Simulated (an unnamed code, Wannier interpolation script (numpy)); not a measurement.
# Strain and the Hall conductivities of Re

How sensitive is the Hall response of Re to the lattice?

Main program and level: unnamed code; PBE, plane waves, spinors with spin–orbit coupling; Wannier interpolation.

## 1. The starting structure

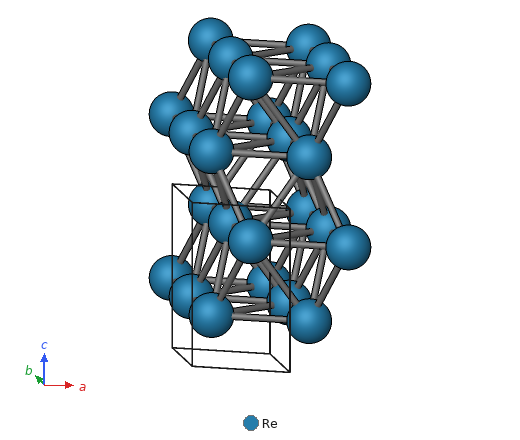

Start, viewed slightly off an axis; rhenium blue. 2×3×2 cells are drawn.

Coordinates:

```cif
data_structure
_symmetry_space_group_name_H-M 'P 1'
_symmetry_Int_Tables_number 1
_cell_length_a 2.7608
_cell_length_b 2.7608
_cell_length_c 4.4582
_cell_angle_alpha 90.000
_cell_angle_beta 90.000
_cell_angle_gamma 120.000
_cell_volume 29.43
loop_
_atom_site_label
_atom_site_type_symbol
_atom_site_fract_x
_atom_site_fract_y
_atom_site_fract_z
_atom_site_occupancy
Re1 Re 0.33333 0.66667 0.25000 1
Re2 Re 0.66667 0.33333 0.75000 1
```

The cell is taken from the Crystallography Open Database. 

## 2. The state with spin–orbit coupling, the unnamed code

A spin Hall current needs spin–orbit coupling here, so the states are spinors from the start. The run fixes the density and the energy scale for the windows of the Wannier step. A path through the zone is solved too, as a test for the model.

input.yaml

```yaml
crystal:
  lattice:
    - [2.7608, 0.0, 0.0]
    - [-1.3804, 2.3909229348, 0.0]
    - [0.0, 0.0, 4.4582]
  atoms:
    - { symbol: Re, position: [0.3333333333, 0.6666666667, 0.25] }
    - { symbol: Re, position: [0.6666666667, 0.3333333333, 0.75] }
kpoints:
  mp_grid: { grid: [9, 9, 5] }
  band_path:
    path:
      - [0.0, 0.0, 0.0]
      - [0.5, 0.0, 0.0]
      - [0.3333333333, 0.3333333333, 0.0]
      - [0.0, 0.0, 0.0]
      - [0.0, 0.0, 0.5]
      - [0.5, 0.0, 0.5]
    npoints: 15
scf:
  occupations: { method: fermi_dirac, width: 0.05 }
  n_extra_bands: 24
  max_iter: 120
hamiltonian:
  xc: pbe
magnetization:
  noncollinear: true
  spin_orbit: true
output:
  write_bands: true
  eigenvalues: true
checkpoint:
  write: ck
```

The run is started by

```console
dft run input.yaml --threads 4 --pin off --max-ram 9216MiB --backend cpu --events-out ev --progress --plain --runs-dir out
```

Numbers of over 12 decimals in the logs are rounded to 6 here.

The log of the run:

```text
scf.n_extra_bands = 24 over 30 filled bands (N_el = 30.0): the run solves 54 bands
Engine: dft, x86_64-unknown-linux-gnu
Pseudopotentials: kind: paw_fr
Pseudopotential: Re, paw_fr, valence charge 15, recommended cutoff 420 eV (normal), Re.paw#standard-fr
Functional definition: PBE
  parameter kappa = 0.804
  parameter beta = 0.066725
  exchange = pbe_x(kappa = kappa, mu = beta*pi^2/3)
[...]
k-point 0: bands = [... 26 lower, 22.8303, 22.8303, 23.6398, 23.6398, 24.1459, 24.1459, 24.5111, 24.5111, ... 20 higher]
  k-point 1: bands = [... 26 lower, 22.6199, 22.6199, 23.1979, 23.1979, 23.4996, 23.4996, 24.7744, 24.7744, ... 20 higher]
  k-point 2: bands = [... 26 lower, 22.1901, 22.1901, 22.4986, 22.4986, 22.8118, 22.8118, 25.9627, 25.9627, ... 20 higher]
  k-point 35: bands = [... 26 lower, 21.8395, 21.8395, 23.8000, 23.8000, 24.6923, 24.6923, 27.3633, 27.3633, ... 20 higher]
[key lines of the parts left out:]
SCF converged after 6 iterations
Magnetization: |M| = 0.0000 μB,  M = (+0.0000, +0.0000, +0.0000) μB
Free energy (F): -21789.986141 eV
Fermi energy:    23.982468 eV
```

The job ended after 3.9 s (4 threads of Intel Xeon Platinum 8559C (Emerald Rapids), shared host; peak memory 0.5 GiB).

This step gave:

| Quantity | Value |
| --- | --- |
| Fermi energy | 23.98 eV |

The run, held to time reversal, converged; its Fermi energy lies at 23.98 eV on this program's zero.

## 3. Overlaps and projections

Hall sums need up to millions of k-points, far too many to solve directly. Wannier functions carry the Hamiltonian from a coarse mesh to any point. States in the frozen window are kept exactly on the mesh, and the wide outer window gives the s and p orbitals states to project on.

Trial orbitals: Re 6s, Re 6p and Re 5d (36 spinor functions). The windows are counted from the Fermi energy of the run before: outer to 41.4 eV above it, frozen to 3.0 eV.

input.yaml, the sections that differ from step 2:

```yaml
kpoints:
  mp_grid: { grid: [9, 9, 5] }
checkpoint:
  read: ck
output:
  wannier:
    kmesh: [6, 6, 3]
    projections:
      - { species: Re, l: s, shell: 6 }
      - { species: Re, l: p, shell: 6 }
      - { species: Re, l: d, shell: 5 }
    seedname: w
    disentanglement: { window: [14.0, 65.42], frozen_window: [14.0, 26.98] }
# crystal, scf, hamiltonian, magnetization: as in step 2
```

The log of the run:

```text
Re: the file doesn't list 6p, so it is added from the neutral free atom; the dataset's partial waves leave at most 3.3e-3 of an orbital's norm unspanned inside its sphere
[...]
Crystal: 2 atoms, lattice volume = 29.428 Å³
Basis set: ecut = 420 eV, 573 PW (Γ)
Bands: 54, of which v1, the nominal top of the filled ones, is band 30 counted from 1 (29 counted from 0)
[...]
k-point 0: bands = [... 26 lower, 22.8303, 22.8303, 23.6398, 23.6398, 24.1459, 24.1459, 24.5111, 24.5111, ... 20 higher]
  k-point 1: bands = [... 26 lower, 22.6199, 22.6199, 23.1979, 23.1979, 23.4996, 23.4996, 24.7744, 24.7744, ... 20 higher]
  k-point 2: bands = [... 26 lower, 22.1901, 22.1901, 22.4986, 22.4986, 22.8118, 22.8118, 25.9628, 25.9628, ... 20 higher]
  k-point 35: bands = [... 26 lower, 21.8395, 21.8395, 23.8000, 23.8000, 24.6923, 24.6923, 27.3633, 27.3633, ... 20 higher]
[key lines of the parts left out:]
SCF converged after 2 iterations
Magnetization: |M| = 0.0000 μB,  M = (+0.0000, +0.0000, +0.0000) μB
Free energy (F): -21789.986141 eV
Fermi energy:    23.982474 eV
```

Run time: 7.1 s. Hardware: 4 threads; peak memory 0.64 GiB; 16 s of CPU time.

The run wrote the overlaps, projections and energies for the next step.

## 4. Sums over the zone

The spin Berry curvature peaks sharply where spin–orbit coupling splits states near the Fermi energy, so the sum is repeated on finer meshes, and a temperature smooths the occupation step.

A script picks the subspace from the projections, lowers the spread by a short descent, and takes spin and orbital operators from the orthonormalised projections. Pairs of states closer than 0.02 eV are damped in the spin and orbital sums (the key broadening serves the optics alone). Meshes are rounded to multiples of the Wannier mesh, and the results are averaged over the point group, which imposes its zeros and equalities. The tops of the windows are set anew from the energies on the Wannier mesh. The key l_leaves_out drops the listed p shells from the orbital operator. 

berry.in

```
seed = w
model = projections
fermi_energy = 23.98247
temperature = 100
threads = 4
electrons = 14
meshes = 30 30 15  60 60 30  90 90 45
reduce_mesh = true
outer_window = 14.0 64.48
frozen_window = 14.0 26.98
subspace_iterations = 15
spread_steps = 150
start = atomic
l_leaves_out = 3 4  # p shells of the metals
broadening = 0.2
bands_file = bands.tsv
path = 0 0 0  0.5 0 0  0.33333333 0.33333333 0  0 0 0  0 0 0.5  0.5 0 0.5
check_window = 1.5
```

The run is started by

```console
python berry.py berry.in
```

The log of the run:

```text
Wannier interpolation of Berry-phase quantities

 bands 84, functions 36, k-points 108 (6 6 3), neighbours 8
 states in the outer window: 62 to 66; frozen: 14 to 20
 subspace: Omega_I = 33.4075 A^2 after 15 iterations; least singular value of the projections 5.86e-02; spread descent 150 steps; share on the trial orbitals 0.9887
 total spread 43.4690 A^2
   n      centre (A)                     spread (A^2)
   1   -0.1902    2.0786    1.0014     1.1940
   2    0.1911    2.0752    1.0057     1.1959
   3    1.5709    0.3149    3.2334     1.1951
   4    1.1874    0.3076    3.2334     1.1963
   5   -0.0723    1.9115    1.6735     1.2644
   6    0.0482    1.9144    1.6806     1.2682
[...]
sums are averaged over 48 operations of the point group (24 with time reversal)
 Fermi level of the model for 14 electrons at 100 K: 24.0220 eV (+40 meV from the typed one)

 bands on the path within 1.5 eV of the Fermi level: miss against the run's own, r.m.s. 19.3 meV, largest 113 meV (959 levels)
 model ready after 28 s

 anomalous Hall conductivity at the Fermi level (S/cm)
   mesh            T = 0: yz          zx          xy    |  T: yz          zx          xy       seconds   points summed
   30   30   15          0.0         0.0         0.0  |         0.0         0.0         0.0      10.5     13500
   60   60   30          0.0         0.0         0.0  |         0.0         0.0         0.0       6.8      9072
   90   90   45          0.0         0.0         0.0  |         0.0         0.0         0.0      17.9     23328
 mesh 30 30 15: spin Hall z:xy x:yz y:zx    -226.9    -526.8    -569.1; orbital    4035.6    4887.3    4389.5; Nernst   0.000   0.000   0.000
 mesh 60 60 30: spin Hall z:xy x:yz y:zx    -196.0    -475.8    -578.2; orbital    4078.1    4985.2    4419.8; Nernst   0.000   0.000   0.000
 mesh 90 90 45: spin Hall z:xy x:yz y:zx    -188.7    -459.7    -567.2; orbital    4070.9    4948.3    4435.8; Nernst   0.000   0.000   0.000
 largest part removed by the averaging on the shifted mesh 30 30 15 (noise of model and mesh): ahc 15, shc 40, ohc 33

 at the Fermi level, T = 100 K: states below 14.000, density of states 1.348 /eV a cell
[...]
plasma energies xx yy zz (eV):    6.215    6.215    6.926
[...]
spin Hall conductivity ((hbar/e) S/cm); rows current, columns field
   x         0.0        0.0        0.0
             0.0        0.0     -459.7
             0.0      567.2        0.0
   y         0.0        0.0      459.7
             0.0        0.0        0.0
          -567.2        0.0        0.0
   z         0.0     -188.7        0.0
           188.7        0.0        0.0
             0.0        0.0        0.0
 orbital (atom-centred) Hall conductivity ((hbar/e) S/cm); rows current, columns field
   x         0.0        0.0        0.0
             0.0        0.0     4948.3
             0.0    -4435.8        0.0
   y         0.0        0.0    -4948.3
             0.0        0.0        0.0
          4435.8        0.0        0.0
   z         0.0     4070.9        0.0
         -4070.9        0.0        0.0
             0.0        0.0        0.0
[...]
done after 63 s
```

Elapsed: 64 s, on 4 threads; peak memory 0.51 GiB.

Counting electrons on the dense mesh moves the Fermi energy by +40 meV from the typed one; the mesh and smearing of the self-consistent run and the miss of the model all enter. All sums of the script use the moved value.

The model follows the run's bands within 1.5 eV of the Fermi energy to 19 meV r.m.s. and 113 meV at worst, inside the 50 and 400 meV that were set as limits.

On the meshes from coarse to fine the spin Hall component z:xy at 100 K reads -227, -196 and -189 (hbar/e) S/cm. The last step changes it by about 4 %.

T = 100 K, mesh [90, 90, 45]. Table of spin Hall conductivity by shift of the Fermi energy, zero at the neutral filling; values in (hbar/e) S/cm:

| shift of the Fermi energy (eV) | z:xy | x:yz | y:zx |
| --- | --- | --- | --- |
| -1.4 | -1355 | -1730 | -1785 |
| -1.2 | -1113 | -1205 | -1364 |
| -1.0 | -918 | -779 | -655 |
| -0.8 | -1033 | -975 | -1126 |
| -0.6 | -560 | -733 | -904 |
| -0.4 | -336 | -512 | -931 |
| -0.2 | -125 | -616 | -652 |
| 0.0 | -189 | -460 | -567 |
| 0.2 | -202 | -120 | -315 |
| 0.4 | -218 | -275 | -314 |
| 0.6 | -274 | -425 | -323 |
| 0.8 | -361 | -445 | -341 |
| 1.0 | -341 | -459 | -286 |
| 1.2 | -273 | -403 | -256 |
| 1.4 | -185 | -348 | -243 |

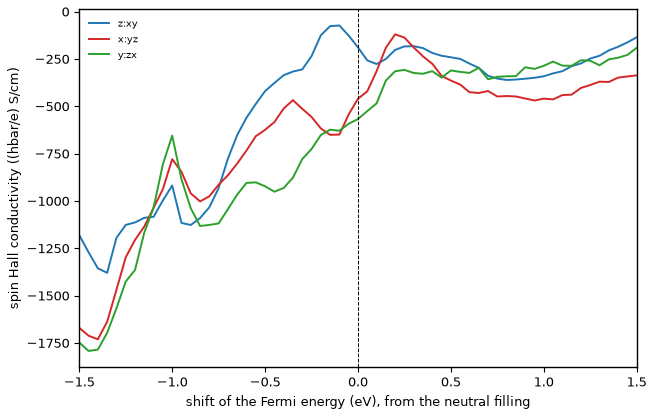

Spin Hall conductivity against shift of the Fermi energy.

## 5. SCF on spinors, the unnamed code

The cell is changed (axial strain +0.080, counted from the unstrained cell), and the chain is run anew.

The cell differs from the one that the last finished run ended in (a 2.761 → 2.657 Å, b 2.761 → 2.657 Å, c 4.458 → 4.815 Å).

input.yaml, the sections that differ from step 3:

```yaml
crystal:
  lattice:
    - [2.65658104, 0.0, 0.0]
    - [-1.32829052, 2.30066667, 0.0]
    - [0.0, 0.0, 4.814856]
  atoms:
    - { symbol: Re, position: [0.3333333333, 0.6666666667, 0.25] }
    - { symbol: Re, position: [0.6666666667, 0.3333333333, 0.75] }
kpoints:
  mp_grid: { grid: [9, 9, 5] }
  band_path:
    path:
      - [0.0, 0.0, 0.0]
      - [0.4999999998, 2.0e-10, 0.0]
      - [0.3333333332, 0.3333333337, 0.0]
      - [0.0, 0.0, 0.0]
      - [0.0, 0.0, 0.5]
      - [0.4999999998, 2.0e-10, 0.5]
    npoints: 15
output:
  write_bands: true
  eigenvalues: true
checkpoint:
  write: ck
# scf, hamiltonian, magnetization: as in step 3
```

The run is started by

```console
dft run input.yaml --threads 4 --pin off --max-ram 9216MiB --backend cpu --events-out ev --progress --plain --runs-dir out
```

The log of the run:

```text
[...]
Crystal: 2 atoms, lattice volume = 29.428 Å³
Basis set: ecut = 420 eV, 575 PW (Γ)
Bands: 54, of which v1, the nominal top of the filled ones, is band 30 counted from 1 (29 counted from 0)
Symmetry: 24 space group operations + 24 with time reversal
[...]
k-points: 36 of 405
Projection manifold: j_resolved (fully-relativistic pseudo-atomic orbitals)
[...]
k-point 0: bands = [... 26 lower, 22.9892, 22.9892, 23.3238, 23.3238, 23.5704, 23.5704, 25.1441, 25.1441, ... 20 higher]
  k-point 1: bands = [... 26 lower, 22.6278, 22.6278, 22.9388, 22.9388, 23.4130, 23.4130, 25.4766, 25.4766, ... 20 higher]
  k-point 2: bands = [... 26 lower, 22.4120, 22.4120, 22.9442, 22.9442, 23.1310, 23.1310, 26.2051, 26.2051, ... 20 higher]
  k-point 35: bands = [... 26 lower, 21.9052, 21.9052, 23.4980, 23.4980, 24.1963, 24.1963, 27.3978, 27.3978, ... 20 higher]
[key lines of the parts left out:]
SCF converged after 7 iterations
Magnetization: |M| = 0.0000 μB,  M = (+0.0000, +0.0000, +0.0000) μB
Free energy (F): -21789.546998 eV
Fermi energy:    24.290079 eV
```

Elapsed: 3.2 s, on 4 threads; peak memory 0.5 GiB.

This step gave:

```
Fermi energy : 24.29 eV
```

The run, held to time reversal, converged; its Fermi energy lies at 24.29 eV on this program's zero.

## 6. The Wannier set

The Wannier step is made anew for this run.

Trial orbitals: Re 6s, Re 6p and Re 5d (36 spinor functions). The windows are counted from the Fermi energy of the run before: outer to 41.4 eV above it, frozen to 3.0 eV.

input.yaml, the sections that differ from step 5:

```yaml
kpoints:
  mp_grid: { grid: [9, 9, 5] }
checkpoint:
  read: ck
output:
  wannier:
    kmesh: [6, 6, 3]
    projections:
      - { species: Re, l: s, shell: 6 }
      - { species: Re, l: p, shell: 6 }
      - { species: Re, l: d, shell: 5 }
    seedname: w
    disentanglement:
      window: [14.02, 65.72]
      frozen_window: [14.02, 27.29]
      conv_tol: 1.0e-07
      mix: 1.0
    minimise: true
    conv_tol: 1.0e-05
    max_iter: 1500
    write_tb: true
# crystal, scf, hamiltonian, magnetization: as in step 5
```

The log of the run:

```text
[...]
Crystal: 2 atoms, lattice volume = 29.428 Å³
Basis set: ecut = 420 eV, 575 PW (Γ)
Bands: 54, of which v1, the nominal top of the filled ones, is band 30 counted from 1 (29 counted from 0)
Symmetry: 24 space group operations + 24 with time reversal
[...]
k-points: 36 of 405
Projection manifold: j_resolved (fully-relativistic pseudo-atomic orbitals)
[...]
WARN: <dir> 1438 periodic images of 1396 elements of H(R) lie 4.88e-4 to 1.95e-3 Å beyond their element's nearest image, near the 9.77e-4 Å window within which an element is shared among its images; whether they share it moves the interpolated H(k) by 3.0e-2 eV (Frobenius norm, root mean square over the Brillouin zone); at the model's own mesh points H(k) does not change
[key lines of the parts left out:]
SCF converged after 2 iterations
Magnetization: |M| = 0.0000 μB,  M = (+0.0000, +0.0000, +0.0000) μB
Free energy (F): -21789.546998 eV
Fermi energy:    24.290085 eV
```

Run time: 25 s. Hardware: 4 threads; peak memory 0.93 GiB.

Read from the output:

```
gauge-invariant spread                         : 32.62 Å²
total spread                                   : 42.19 Å²
line searches of the spread                    : 106
subspace iterations                            : 575
mean miss of frozen states between mesh points : 0.005055 eV
```

## 7. Sums over the zone

The script again builds its own model from the overlaps and sums it.

berry.in

```
seed = w
model = projections
fermi_energy = 24.29008
temperature = 100
threads = 4
electrons = 14
meshes = 30 30 15  60 60 30  90 90 45
reduce_mesh = true
outer_window = 14.02 65.40
frozen_window = 14.02 27.29
subspace_iterations = 15
spread_steps = 150
start = atomic
broadening = 0.05
bands_file = bands.tsv
path = 0 0 0  0.5 2e-10 0  0.33333333 0.33333333 0  0 0 0  0 0 0.5  0.5 2e-10 0.5
check_window = 1.5
```

The run is started by

```console
python berry.py berry.in
```

The log of the run:

```text
Wannier interpolation of Berry-phase quantities

 bands 86, functions 36, k-points 108 (6 6 3), neighbours 8
 states in the outer window: 62 to 68; frozen: 14 to 22
 subspace: Omega_I = 32.9976 A^2 after 15 iterations; least singular value of the projections 4.01e-02; spread descent 150 steps; share on the trial orbitals 0.9891
 total spread 42.4091 A^2
   n      centre (A)                     spread (A^2)
   1    0.3061    1.9674    0.7206     1.2536
   2    0.3086    1.9685    0.7236     1.2518
   3    1.5971    0.3063    3.1056     1.2672
   4    1.6287    0.3333    3.1241     1.2500
   5    0.2209    2.0006    1.7108     1.2559
   6    0.2178    2.0002    1.7113     1.2569
[...]
sums are averaged over 48 operations of the point group (24 with time reversal)
 Fermi level of the model for 14 electrons at 100 K: 24.2809 eV (-9 meV from the typed one)

 bands on the path within 1.5 eV of the Fermi level: miss against the run's own, r.m.s. 8.8 meV, largest 40 meV (808 levels)
 model ready after 30 s

 anomalous Hall conductivity at the Fermi level (S/cm)
   mesh            T = 0: yz          zx          xy    |  T: yz          zx          xy       seconds   points summed
   30   30   15          0.0         0.0         0.0  |         0.0         0.0         0.0      10.7     13500
   60   60   30          0.0         0.0         0.0  |         0.0         0.0         0.0       7.2      9072
   90   90   45          0.0         0.0         0.0  |         0.0         0.0         0.0      17.1     23328
 mesh 30 30 15: spin Hall z:xy x:yz y:zx      81.9   -1059.0    -462.2; orbital    5506.1    5732.0    5694.1; Nernst   0.000   0.000   0.000
 mesh 60 60 30: spin Hall z:xy x:yz y:zx     120.9   -1077.3    -500.5; orbital    5533.5    5801.9    5666.5; Nernst   0.000   0.000   0.000
 mesh 90 90 45: spin Hall z:xy x:yz y:zx     129.9   -1115.8    -495.7; orbital    5541.2    5789.8    5668.1; Nernst   0.000   0.000   0.000
 largest part removed by the averaging on the shifted mesh 30 30 15 (noise of model and mesh): ahc 22, shc 75, ohc 99

 at the Fermi level, T = 100 K: states below 13.999, density of states 1.952 /eV a cell
[...]
plasma energies xx yy zz (eV):    7.348    7.348    8.385
[...]
spin Hall conductivity ((hbar/e) S/cm); rows current, columns field
   x         0.0        0.0        0.0
             0.0        0.0    -1115.8
             0.0      495.7        0.0
   y         0.0        0.0     1115.8
             0.0        0.0        0.0
          -495.7        0.0        0.0
   z         0.0      129.9        0.0
          -129.9        0.0        0.0
             0.0        0.0        0.0
 orbital (atom-centred) Hall conductivity ((hbar/e) S/cm); rows current, columns field
   x         0.0        0.0        0.0
             0.0        0.0     5789.8
             0.0    -5668.1        0.0
   y         0.0        0.0    -5789.8
             0.0        0.0        0.0
          5668.1        0.0        0.0
   z         0.0     5541.2        0.0
         -5541.2        0.0        0.0
             0.0        0.0        0.0
[...]
done after 65 s
```

Run time: 66 s. Hardware: 4 threads; peak memory 0.53 GiB; 3 min of CPU time.

The model follows the run's bands within 1.5 eV of the Fermi energy to 8.8 meV r.m.s. and 40 meV at worst, inside the 50 and 400 meV that were set as limits.

On the meshes from coarse to fine the spin Hall component z:xy at 100 K reads 82, 121 and 130 (hbar/e) S/cm. The last step changes it by about 7 %.

(Continued in part 2 of 2.)

[Logs and program files are shortened in this print: banners, set-up blocks, solver, clock and traceback lines can be left out without a mark of their own.]

[Logs are printed without paths, hosts, clocks, repeated set-up lines and the standing remarks that a program may print on its own settings, such as how far it seeks lower states.]

[Hosts, paths, dates, database ids (printed as entryN), source tags and the programs' standing remarks are cut or masked in the printed files.]

[Where a cell is said to come from a database of computed structures, the database is the Materials Project.]

[Lattice constants of own cells that a recipe calls measured were typed without a cited source.]
